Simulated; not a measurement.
# Electron–phonon coupling in Cs

Cs, cubic, space group Fm3̄m (No. 225), a = 7.284 Å. Computed with LDA: phonons by linear response on 2 × 2 × 2 wavevectors.

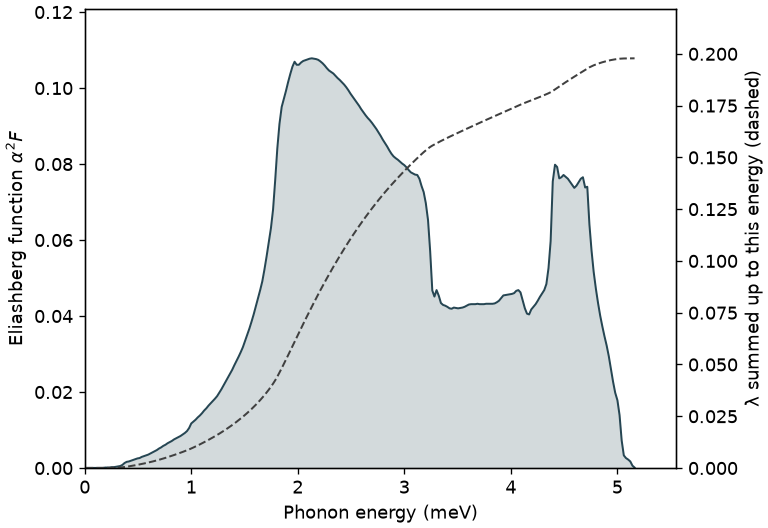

α²F counts the phonons at each energy, weighted by how strongly they scatter electrons at the Fermi level; λ is twice the integral of α²F(ω)/ω. The dashed line ends at λ = 0.20. Half of it comes from phonons under 2.4 meV. The logarithmic mean of the phonon energies, weighted by the coupling, is 2.3 meV.

This is not the usual form of Cs, which has the space group Im3̄m.

Measured cost: 59 s on 4 threads of Arm Neoverse V2, shared host (DFPT phonons and electron-phonon coupling, LDA, Cs, 1 atom, k-mesh 8×8×8, cutoff 653.1 eV, q-mesh 2×2×2).
